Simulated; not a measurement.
## Single-point calculation, with input and output: Ta6F (part 1 of 2)

Ta6F (slab, 7 atoms in the cell), computed with DFT LDA, scalar-relativistic, plane waves, PAW, PAW set soft_1, spin-polarised.

The structure derives from an entry of the Crystallography Open Database. Figures and captions count atoms from 1; the log counts them from 0 in places.

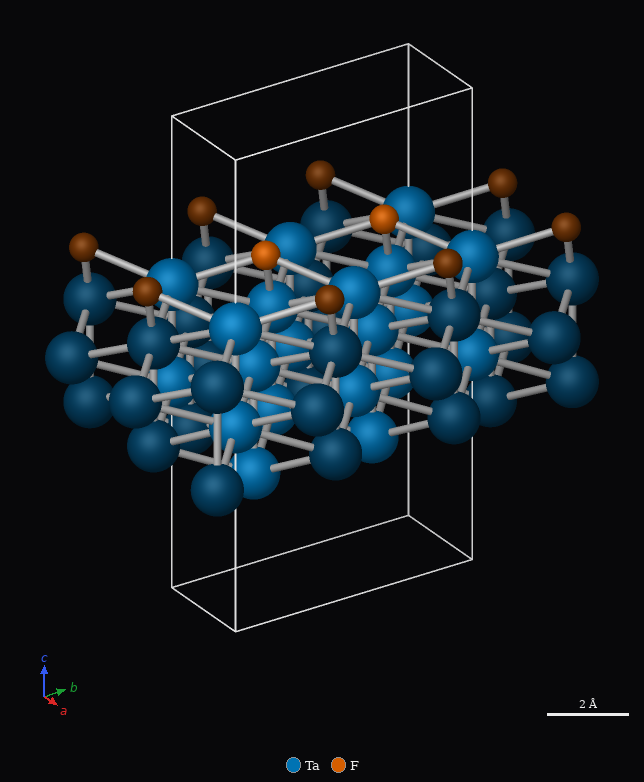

*The structure (ball-and-stick view of the 1 × 2 repeat of the cell, with the vacuum cut short, seen slightly off an axis; neighbours outside the cell are drawn fainter). An atom can appear more than once, as a periodic image.*

## Results in brief

| quantity | value |
| --- | --- |
| outcome | converged |
| electrons treated | 85 |
| free energy | −58886.7777 eV |
| work function, top face | 3.57 eV |
| work function, bottom face | 3.71 eV |
| Fermi energy | 2.759 eV |
| gap on the k-point mesh | none (metallic) |
| net moment of the cell | 0.00 μB |
| integrated absolute moment | 0.00 μB |
| work function (upper face) | 3.57 eV |
| largest force (length of the vector) | 7.187 eV/Å |
| hardware | 2 threads of Arm Neoverse N1, 98 GiB of memory available, shared host |
| wall time | 1.7 min (CPU time 3.4 min) |
| peak memory | 0.75 GiB |

## Notes

Warnings of the run: the PAW datasets were made with another functional; some starting moments were not kept; the exchange-correlation potential is rough where the density is thin. Spin–orbit coupling is left out, which matters for Ta.

## Input
```yaml
crystal:
  lattice:
    - [4.6002247516, 0.0, 0.0]
    - [-2.3001123758, 3.983911498, 0.0]
    - [0.0, 0.0, 21.4017722141]
  atoms:
    - { symbol: Ta, position: [0.6666666667, 0.3333333333, 0.1869004099] }
    - { symbol: Ta, position: [0.3333333333, 0.6666666667, 0.2307760729] }
    - { symbol: Ta, position: [0.0, 0.0, 0.274651736] }
    - { symbol: Ta, position: [0.6666666667, 0.3333333333, 0.3157775353] }
    - { symbol: Ta, position: [0.3333333333, 0.6666666667, 0.3543568624] }
    - { symbol: Ta, position: [0.0, 0.0, 0.3925736677] }
    - { symbol: F, position: [0.4444444444, -0.4444444444, 0.4271502436], spin: 1.0 }
basis:
  ecutwfc: 420
kpoints:
  mp_grid: { grid: [6, 6, 1] }
hamiltonian:
  xc: lda
  pseudopotentials: { kind: paw, paw: { folder: soft_1 } }
scf:
  occupations: { method: gaussian, width: 0.1 }
output:
  forces: true
  eigenvalues: true
  populations: true
  write_density: true
  write_potential: true
  elf: true
  volumetric_format: npy
magnetization:
  spin_polarized: true
efield:
  axis: 3
  dipole_correction: true
  ramp_width: 0.04
```

Launch command:
```bash
dft run input.yaml --threads 2 --pin off --max-ram 6144MiB --backend cpu --events-out ev --progress --plain --runs-dir out
```

## Log
```
Warning: [file] the record states the generating functional pbe (its physics header spells it `PBE`), which answers neither for hamiltonian.xc's functional nor for the lda family's — results may be inconsistent (PPs are generated against a specific XC)
Warning: [file] the record states the generating functional pbe (its physics header spells it `PBE`), which answers neither for hamiltonian.xc's functional nor for the lda family's — results may be inconsistent (PPs are generated against a specific XC)
Engine: dft, aarch64-unknown-linux-gnu
Pseudopotentials: kind: paw
Pseudopotential: Ta, paw, valence charge 13, recommended cutoff 420 eV (normal), [file]
Pseudopotential: F, paw, valence charge 7, recommended cutoff 420 eV (normal), [file]
Functional definition: SPW92
  exchange = slater_x
  correlation = pw_c
Crystal: 7 atoms, lattice volume = 392.228 Å³
Basis set: ecut = 420 eV, 7721 PW (Γ)
Bands: 52, of which v1, the nominal top of the filled ones, is band 43 counted from 1 (42 counted from 0)
Symmetry: 2 space group operations
k-points: 13 of 36 (time reversal used)
Non-local potential: Ta, projectors of the file, l = 0: 3, l = 1: 2, l = 2: 2, l = 3: 1
Non-local potential: F, projectors of the file, l = 0: 2, l = 1: 2, l = 2: 1
PAW form: soft (Blöchl's): semilocal exchange-correlation on the pseudo side does not see the compensation charge
PAW frozen core: Ta, regenerated for the run's functional, and the local potential with it (the file was generated under x = pbe(κ = 0.804, μ = 0.2195149727645171), c = pbe(β = 0.06672455060314922))
PAW frozen core: F, regenerated for the run's functional, and the local potential with it (the file was generated under x = pbe(κ = 0.804, μ = 0.2195149727645171), c = pbe(β = 0.06672455060314922))
PAW one-centre angular grid: Ta, 590 points (default); XC on 64 Gauss nodes
PAW one-centre angular grid: F, 110 points (default); XC on 64 Gauss nodes
Initial density: superposition of atomic densities (neutral atoms: chi_scale 0, normalization atom)
Starting moments: Σ|m| = 1 μB on 1 of 7 sites
Initial wavefunctions: pseudopotential atomic-orbital guess
Functional: x = slater, c = lda
SCF iter   1: F=—  HF=-58893.357925 eV  |F-HF|=—  |Δ(HF+E_count)|=         —  Δρ=2.86e-2 (↑2.53e-2 ↓2.86e-2)  dr2=5.28e1  dr2_m=1.04e0  M=0.022 μB ∫|m|=0.160 μB  β_m=0.31  ethr=3.10e-3  p=-0.000 e·Å  D=-6.78e-7 V/Å  ΔV_dip=0.00 eV  dr2_dipole=2.68e-1  V_vac-E_F(+/−)=7.59/7.59 eV  ⟨swp⟩=9.5  Hψ=6704  notcnv=0
Mixer restart at iter 1: flushing history
efield: sawtooth ramp at fractional position 0.7870 (placed from the atoms, in the widest stretch of the axis that holds none; the zero of the levels goes with the place), width 0.0400; the density the first Hamiltonian is built on has a dipole p = -0.000 e·Å; the dipole correction subtracts the counter field D = -6.78e-7 V/Å, which shifts the + side's vacuum level by +0.00 eV against the − side's; the planar-averaged density in the ramp window peaks in size at 1.3e-6 e/Å³
preconditioner: auto → LDOS  [metal: Δε(μ)=0.008 eV  Ē_g=5.183 eV  σ=0.100 eV  W_gap=0.05  n_scr=68 (ndim 8)  ℏωp=11.1 eV  f_vac=0.609  D(μ)=5.77/eV (n_scr^D=28)]
spin=Collinear: LDOS preconditioning applied to the charge; magnetization (m = ρ↑ − ρ↓) channel mixes plain (no charge-response kernel on spin).
SCF iter   2: F=—  HF=-58888.509166 eV  |F-HF|=—  |Δ(HF+E_count)|=    4.85e0  Δρ=1.87e-2 (↑1.87e-2 ↓1.68e-2)  dr2=1.62e1  dr2_m=5.43e-1  M=0.028 μB ∫|m|=0.128 μB  β_m=0.47  ethr=3.10e-3  p=-0.005 e·Å  D=-2.31e-3 V/Å  ΔV_dip=0.05 eV  dr2_dipole=1.26e-1  V_vac-E_F(+/−)=5.67/5.62 eV  ⟨swp⟩=4.7  Hψ=3231  notcnv=0  defer=92
density mixer auto → msr1: a metal under ldos (density of states about μ 1.63 of a free-electron gas's, 68 screened modes)
SCF iter   3: F=—  HF=-58886.906006 eV  |F-HF|=—  |Δ(HF+E_count)|=    1.60e0  Δρ=9.17e-3 (↑9.17e-3 ↓5.58e-3)  dr2=1.40e0  dr2_m=6.67e-2  M=0.018 μB ∫|m|=0.061 μB  β_m=0.58  ethr=3.10e-3  p=-0.026 e·Å  D=-1.19e-2 V/Å  ΔV_dip=0.26 eV  dr2_dipole=7.80e-2  V_vac-E_F(+/−)=3.31/3.05 eV  ⟨swp⟩=5.5  Hψ=3059  notcnv=0  defer=92
SCF iter   4: F=—  HF=-58886.820804 eV  |F-HF|=—  |Δ(HF+E_count)|=   8.52e-2  Δρ=4.48e-3 (↑4.48e-3 ↓3.10e-3)  dr2=4.92e-1  dr2_m=2.27e-2  M=0.009 μB ∫|m|=0.041 μB  β_m=0.62  ethr=1.65e-3  p=-0.010 e·Å  D=-4.54e-3 V/Å  ΔV_dip=0.10 eV  dr2_dipole=2.88e-3  V_vac-E_F(+/−)=3.85/3.75 eV  ⟨swp⟩=4.1  Hψ=2184  notcnv=0  defer=73
SCF iter   5: F=—  HF=-58886.785647 eV  |F-HF|=—  |Δ(HF+E_count)|=   3.52e-2  Δρ=1.83e-3 (↑1.83e-3 ↓1.49e-3)  dr2=1.12e-1  dr2_m=4.79e-3  M=0.006 μB ∫|m|=0.019 μB  β_m=0.64  ethr=5.79e-4  p=0.002 e·Å  D=8.03e-4 V/Å  ΔV_dip=-0.02 eV  dr2_dipole=1.70e-4  V_vac-E_F(+/−)=3.68/3.70 eV  ⟨swp⟩=1.7  Hψ=1432  notcnv=0  defer=76
SCF iter   6: F=—  HF=-58886.777226 eV  |F-HF|=—  |Δ(HF+E_count)|=   8.42e-3  Δρ=3.90e-4 (↑3.30e-4 ↓3.90e-4)  dr2=1.41e-3  dr2_m=2.05e-4  M=0.003 μB ∫|m|=0.008 μB  β_m=0.73  ethr=1.32e-4  p=0.007 e·Å  D=3.38e-3 V/Å  ΔV_dip=-0.07 eV  dr2_dipole=1.36e-5  V_vac-E_F(+/−)=3.54/3.62 eV  ⟨swp⟩=2.5  Hψ=1782  notcnv=0  defer=70
SCF iter   7: F=—  HF=-58886.777724 eV  |F-HF|=—  |Δ(HF+E_count)|=   4.98e-4  Δρ=1.45e-4 (↑1.45e-4 ↓1.14e-4)  dr2=5.52e-4  dr2_m=2.10e-5  M=0.002 μB ∫|m|=0.003 μB  β_m=0.79  ethr=1.66e-6  p=0.011 e·Å  D=5.14e-3 V/Å  ΔV_dip=-0.11 eV  dr2_dipole=1.60e-7  V_vac-E_F(+/−)=3.55/3.66 eV  ⟨swp⟩=3.3  Hψ=2480  notcnv=0  defer=70
SCF iter   8: F=—  HF=-58886.777721 eV  |F-HF|=—  |Δ(HF+E_count)|=   3.08e-6  Δρ=4.15e-5 (↑4.15e-5 ↓3.85e-5)  dr2=4.16e-5  dr2_m=6.94e-7  M=0.001 μB ∫|m|=0.002 μB  β_m=0.77  ethr=6.49e-7  p=0.013 e·Å  D=5.97e-3 V/Å  ΔV_dip=-0.13 eV  dr2_dipole=8.23e-8  V_vac-E_F(+/−)=3.57/3.69 eV  ⟨swp⟩=2.0  Hψ=1719  notcnv=0  defer=70
SCF iter   9: F=—  HF=-58886.777725 eV  |F-HF|=—  |Δ(HF+E_count)|=   4.02e-6  Δρ=1.79e-5 (↑1.79e-5 ↓1.56e-5)  dr2=1.34e-5  dr2_m=3.66e-8  M=0.001 μB ∫|m|=0.001 μB  β_m=0.72  ethr=4.90e-8  p=0.014 e·Å  D=6.34e-3 V/Å  ΔV_dip=-0.14 eV  dr2_dipole=3.14e-7  V_vac-E_F(+/−)=3.57/3.71 eV  ⟨swp⟩=2.8  Hψ=2627  notcnv=0  defer=70
SCF iter  10: F=—  HF=-58886.777725 eV  |F-HF|=—  |Δ(HF+E_count)|=   4.33e-7  Δρ=5.48e-6 (↑5.48e-6 ↓5.05e-6)  dr2=1.08e-6  dr2_m=1.83e-8  M=0.001 μB ∫|m|=0.001 μB  β_m=0.69  ethr=1.57e-8  p=0.014 e·Å  D=6.41e-3 V/Å  ΔV_dip=-0.14 eV  dr2_dipole=6.51e-8  V_vac-E_F(+/−)=3.57/3.71 eV  ⟨swp⟩=2.4  Hψ=1767  notcnv=0  defer=70
SCF iter  11: F=—  HF=-58886.777726 eV  |F-HF|=—  |Δ(HF+E_count)|=   2.36e-7  Δρ=2.12e-6 (↑2.12e-6 ↓1.88e-6)  dr2=9.77e-8  dr2_m=4.32e-9  M=0.000 μB ∫|m|=0.000 μB  β_m=0.72  ethr=1.27e-9  p=0.014 e·Å  D=6.44e-3 V/Å  ΔV_dip=-0.14 eV  dr2_dipole=1.01e-8  V_vac-E_F(+/−)=3.57/3.71 eV  ⟨swp⟩=2.0  Hψ=1703  notcnv=0  defer=70
SCF iter  12: F=—  HF=-58886.777726 eV  |F-HF|=—  |Δ(HF+E_count)|=   8.08e-8  Δρ=9.24e-7 (↑9.24e-7 ↓8.59e-7)  dr2=1.48e-8  dr2_m=1.54e-9  M=0.000 μB ∫|m|=0.000 μB  β_m=0.81  ethr=1.15e-10  p=0.014 e·Å  D=6.44e-3 V/Å  ΔV_dip=-0.14 eV  dr2_dipole=2.42e-9  V_vac-E_F(+/−)=3.57/3.71 eV  ⟨swp⟩=2.1  Hψ=1815  notcnv=0  defer=70
SCF iter  13: F=—  HF=-58886.777726 eV  |F-HF|=—  |Δ(HF+E_count)|=   4.02e-8  Δρ=4.66e-7 (↑4.60e-7 ↓4.66e-7)  dr2=2.09e-9  dr2_m=5.68e-10  M=0.000 μB ∫|m|=0.000 μB  β_m=0.78  ethr=1.74e-11  p=0.014 e·Å  D=6.44e-3 V/Å  ΔV_dip=-0.14 eV  dr2_dipole=2.22e-11  V_vac-E_F(+/−)=3.57/3.71 eV  ⟨swp⟩=2.2  Hψ=2005  notcnv=0  defer=70
SCF iter  14: F=—  HF=-58886.777726 eV  |F-HF|=—  |Δ(HF+E_count)|=   1.08e-9  Δρ=2.97e-7 (↑2.86e-7 ↓2.97e-7)  dr2=1.15e-10  dr2_m=2.87e-10  M=0.000 μB ∫|m|=0.000 μB  β_m=0.89  ethr=2.46e-12  p=0.014 e·Å  D=6.44e-3 V/Å  ΔV_dip=-0.14 eV  dr2_dipole=3.48e-13  V_vac-E_F(+/−)=3.57/3.71 eV  ⟨swp⟩=26.7  Hψ=11322  notcnv=0
iter 15 did not close the SCF: its close was put off for the exchange–correlation potential of the local minority spin (scf_convergence_deferred on its scf_iter line)
SCF iter  15: F=-58886.777726 eV  HF=-58886.777726 eV  |F-HF|=1.60e-10  |Δ(HF+E_count)|=  7.20e-10  Δρ=1.82e-7 (↑1.40e-7 ↓1.82e-7)  dr2=9.15e-11  dr2_m=8.37e-11  M=0.000 μB ∫|m|=0.000 μB  β_m=0.94  ethr=1.00e-12  p=0.014 e·Å  D=6.44e-3 V/Å  ΔV_dip=-0.14 eV  dr2_dipole=1.35e-12  V_vac-E_F(+/−)=3.57/3.71 eV  ⟨swp⟩=8.0  Hψ=7411  notcnv=0
SCF iter  16: F=-58886.777726 eV  HF=-58886.777726 eV  |F-HF|=3.64e-11  |Δ(HF+E_count)|=  2.11e-10  Δρ=1.07e-7 (↑1.07e-7 ↓9.64e-8)  dr2=5.69e-11  dr2_m=3.01e-11  M=0.000 μB ∫|m|=0.000 μB  ethr=1.00e-12  p=0.014 e·Å  D=6.44e-3 V/Å  ΔV_dip=-0.14 eV  dr2_dipole=6.29e-12  V_vac-E_F(+/−)=3.57/3.71 eV  ⟨swp⟩=6.1  Hψ=7020  notcnv=0
SCF 1 converged in 16 iterations: F = -58886.777726 eV  dr2 = 5.69e-11
  greatest PAW one-centre occupation: 0.999 electrons in one spin orbital (limit 2), on the Ta atom at site 4 (counted from 0), in its partial waves of l = 0
```

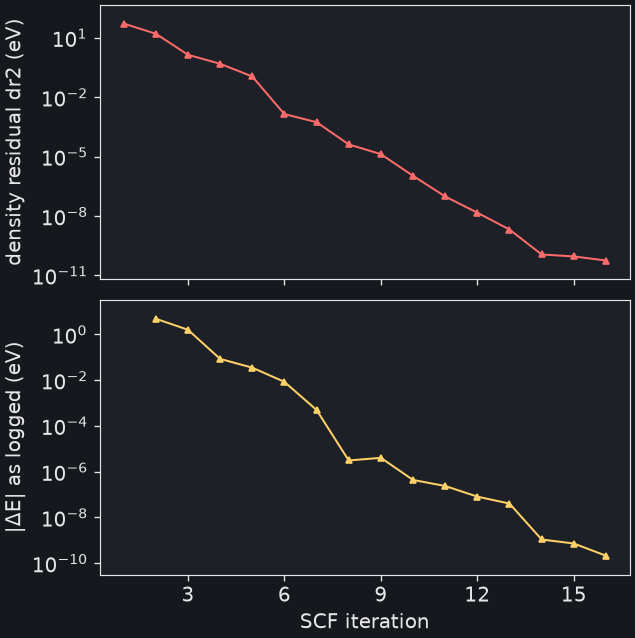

*Convergence of the self-consistent field: density residual dr2 and size of the energy change against the SCF iteration.*

The residual falls at every step.
